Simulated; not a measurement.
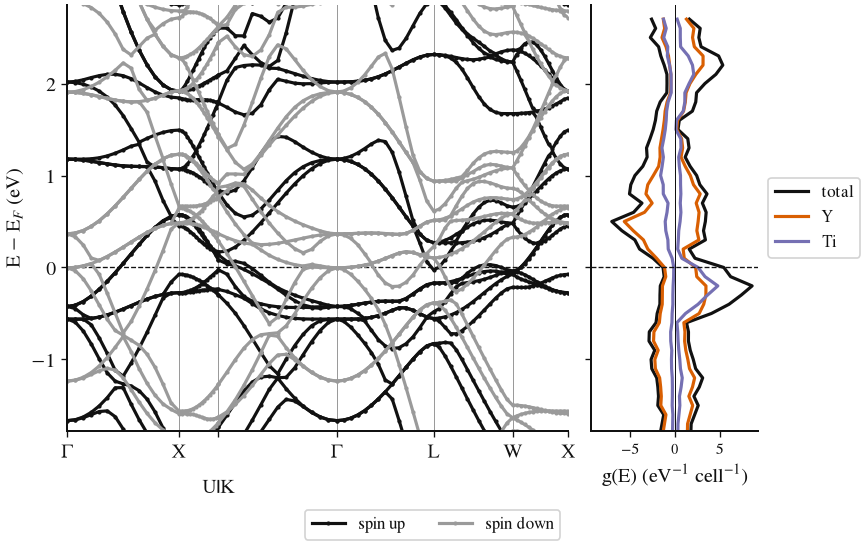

Band structure and density of states. Energies are counted from the Fermi level. The partial curves are projected on Löwdin-orthogonalised atomic shells. Spin-down states are drawn negative.

> Which Bravais lattice do the labels of the path belong to?

A face-centred cubic lattice: the path Γ–X–U|K–Γ–L–W–X runs through the special points of its Brillouin zone.

Structure: Y₃Ti, space group Fm-3m, 4 atoms in the cell; a = 5.46 Å, b = 5.46 Å, c = 5.46 Å, α = 60.00°, β = 60.00°, γ = 60.00°.

Computed with an electronic-structure code: DFT PBE, scalar-relativistic, plane waves, PAW, spin-polarised, 10×10×10 k mesh, 420 eV cutoff, Gaussian smearing of 0.1 eV.

> Metal, semiconductor or insulator?

A metal: bands cross the Fermi level along this path.

> What do the unequal spin channels mean for the moment?

The two spin channels differ: the cell has a net moment of 3.5 μB, with spin up in the majority.

The structure is an invented one, so it need not be a known or stable phase.

Timing: the run behind this (4 atoms in its input, 2 SCF iterations) took 64 s (wall time) on one thread of Arm Neoverse V1, with a peak memory of 0.57 GiB. The host was shared with other jobs. The program was a development build.
